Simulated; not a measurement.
# From density of states to photoemission: 1T-MgI₂ monolayer compressed by 4 %

1T-MgI₂ monolayer compressed by 4 %, a = 3.974 Å in the plane. Calculated with the PBEsol functional (a plane-wave cutoff of 420 eV and 12 × 12 × 1 k-points). Each shell's density of states is weighted with its atomic cross section and its angular factor (linearly polarised light, analyser at 10°) and broadened (Gaussian of 0.2 eV, Lorentzian of 0.2 eV). Atoms further below the surface count less.

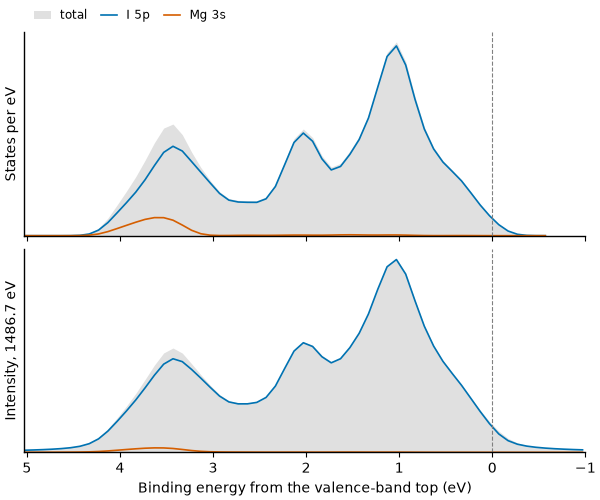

Nearly all filled states in the plot are I 5p, so the spectrum follows the density of states. In the plot the spectrum peaks at 1.0 eV (I 5p, 100 %), 2.0 eV (I 5p, 99 %) and 3.4 eV (I 5p, 90 %). Another strong line lies outside the plot: I 5s at 11.5 eV.

The levels are Kohn–Sham ones, so measured peaks can lie elsewhere, and satellites and background are missing. Spin–orbit coupling is left out; with I it would split and shift some states.

Cost of the run (SCF, states at listed k-points and DOS, PBEsol, MgI2, 3 atoms, k-mesh 12×12×1, cutoff 420 eV): 6.9 s of wall time on 4 threads of Arm Neoverse V1, shared host.
